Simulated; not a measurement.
System: RbMgSbO₃, space group R3m (No. 160).

Starting cell:
```
CELL_PARAMETERS angstrom
3.09146 1.78485 4.01866
-3.09146 1.78485 4.01866
0.00000 -3.56971 4.01866
ATOMIC_POSITIONS crystal
Rb 0.87798 0.87798 0.87798
Mg 0.33197 0.33197 0.33197
Sb 0.57549 0.57549 0.57549
O 0.49459 0.49459 0.96587
O 0.96587 0.49459 0.49459
O 0.49459 0.96587 0.49459
```

Method: one atom of a crystal moved along a line, all else fixed, by plane-wave density functional theory with PAW datasets, free energies less that of the undisturbed cell, pressure positive in compression; scalar-relativistic. Level: r2SCAN, no spin polarisation.

```csv
setting,value
wave cutoff,500 eV
k mesh,6×6×6
occupations,Gaussian
smearing width,0.05 eV
k shift,"(0, 0, 0) (mesh steps)"
start,relaxed
moved atom,2
direction,"(0.7071, -0.7071, 0) (Cartesian unit vector)"
```

Describe the result: the energy change, force along the direction (sum over moved atoms), pressure and gap on the k mesh against displacement. The displacement takes the values −0.45, −0.15, 0.00, 0.30 Å.

The energy rises on both sides of the starting structure, which is therefore a minimum along this path. The energy change is 1.41 eV/cell at displacement −0.45 Å and 1.05 eV/cell at 0.30 Å; the lowest computed point is at displacement 0.00 Å (0.00 eV/cell), and no other minimum shows. The force along the direction (sum over moved atoms) falls from 6.0 eV/Å at displacement −0.45 Å to −8.4 eV/Å at 0.30 Å, and changes sign near 0.00 Å. The pressure goes from 4.133 GPa at displacement −0.45 Å to 3.003 GPa at 0.30 Å, not monotonically, with a low of −0.001 GPa at 0.00 Å. The gap on the k mesh stays open and runs from 3.330 eV at displacement −0.45 Å to 3.433 eV at 0.30 Å, with its largest value, 3.592 eV, at 0.00 Å.

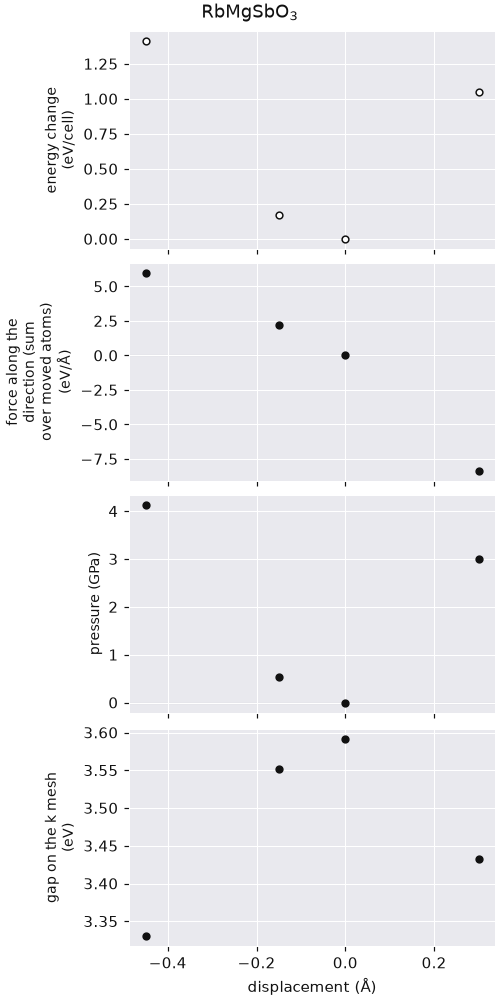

Cost: 4 of the runs behind this (r2SCAN single point; inputs of 6 atoms) took 31 s to 2.4 min of wall time each, on one thread of Arm Neoverse V1. Launch command: `dft run input.yaml --threads 1 --pin off --max-ram 2560MiB --backend cpu --events-out ev --progress --plain --runs-dir out`. The hosts were shared, so the times are rough. The program was a development build.
